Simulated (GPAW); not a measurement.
Consider LiF (Griceite, Fm-3m).

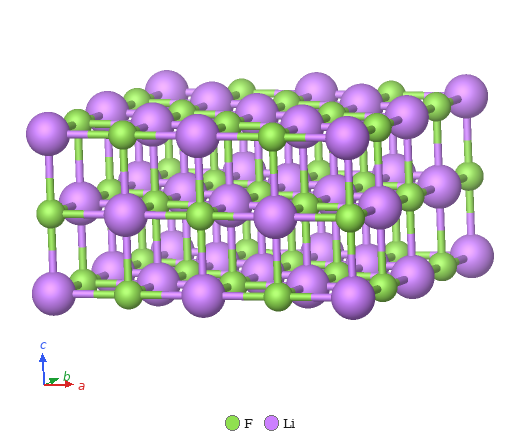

The structure (fluorine green, lithium purple). 2×2×1 conventional cells are drawn. Some periodic images of atoms are drawn too.

```
F Li
1.0
     0.00000    2.01400    2.01400
     2.01400    0.00000    2.01400
     2.01400    2.01400    0.00000
F Li
1 1
Direct
  0.50000 0.50000 0.50000
  0.00000 0.00000 0.00000
```

Absorber: atom 2, with 6 F at 2.01 Å (octahedral, site symmetry m-3m). Method: GPAW, PBE, full core hole (charged cell), 16-atom cell with 5.7 Å between holes, 5×5×5 k points, dipole transitions, Gaussian full width 0.9 eV up to 4 eV, rising linearly to 3.5 eV at 25 eV.

**Question.** Where do the maxima of the Li K edge fall?

Main maxima up to 24 eV above the zero (height): 2.2 eV (6.35), 5.2 eV (1.98) and 8.6 eV (2.64). A K edge sees empty p states on the absorber. The total-energy difference plus the lowest empty eigenvalue puts the zero at 62.15 eV. One term is added: -3.34 eV, since the hole is spin-paired here and a spin-polarised one costs that much less in the free atom (computed apart). The photon energy is then 58.81 eV. The tabulated edge of the element is 54.7 eV. The functional and the charged cell's background leave an error of a few eV in such absolute values.

The Li K spectrum (energy from the lowest empty level; intensity scaled to a mean of 1 over the first 20 eV):

```
E (eV)  intensity
  -2.0       0.00
  -0.5       0.00
   1.0       1.06
   2.5       5.02
   4.0       0.51
   5.5       1.90
   7.0       0.49
   8.5       2.63
  10.0       0.61
  11.5       0.12
  13.0       0.15
  14.5       0.18
  16.0       0.23
  17.5       0.30
  19.0       0.32
  20.5       0.30
  22.0       0.27
  23.5       0.32
  25.0       0.48
  26.5       0.57
  28.0       0.47
  29.5       0.29
```

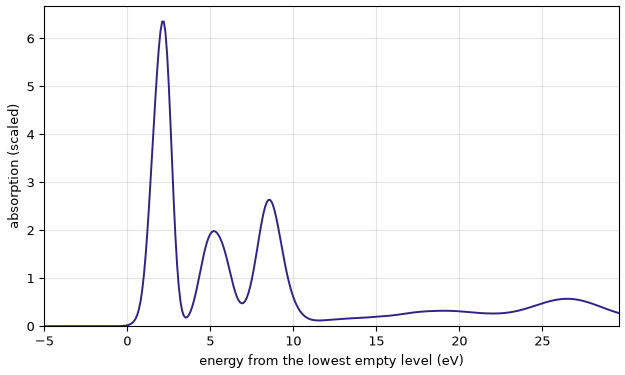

The Li K edge.

The holes are only 5.7 Å apart, so the shape is probably not converged with cell size; no larger cell was run here. The mesh is coarse (0.27 Å⁻¹ between points), so small maxima may be mesh ripples. Lifetime broadening is put in by hand, and intensities beyond about 20 eV depend on it and on the partial waves; weight that the partial waves miss at high energy is lost. The structure is a published determination, not relaxed.

Wall times of the underlying runs (GPAW, PBE, LiF, cutoff 500 eV), all on 4 MPI ranks of Arm Neoverse V2, shared host:

| run | atoms | k-mesh | spectrum's k-mesh | empty bands | core hole | wall time |
| --- | --- | --- | --- | --- | --- | --- |
| SCF | 2 | 11×11×11 | – | – | – | 2.9 s |
| core-level spectrum | 16 | 4×4×4 | 5×5×5 | 81 | FCH | 27 s |

[Banner, clock and machine lines of the logs are left out without a mark of their own.]

[Logs are printed without paths, hosts, clocks, repeated set-up lines and the standing remarks that a program may print on its own settings, such as how far it seeks lower states.]

[Hosts, paths, dates, database ids (printed as entryN), source tags and the programs' standing remarks are cut or masked in the printed files.]

[Lists of maxima count a maximum above −3 eV only where it reaches 4 % of the highest in the window and stands out from its surroundings by 2 % of it (1.5 % where it reaches 55 %); shoulders and weaker maxima are passed over, and of the rest the first, up to two pre-edge ones and the few strongest are named.]
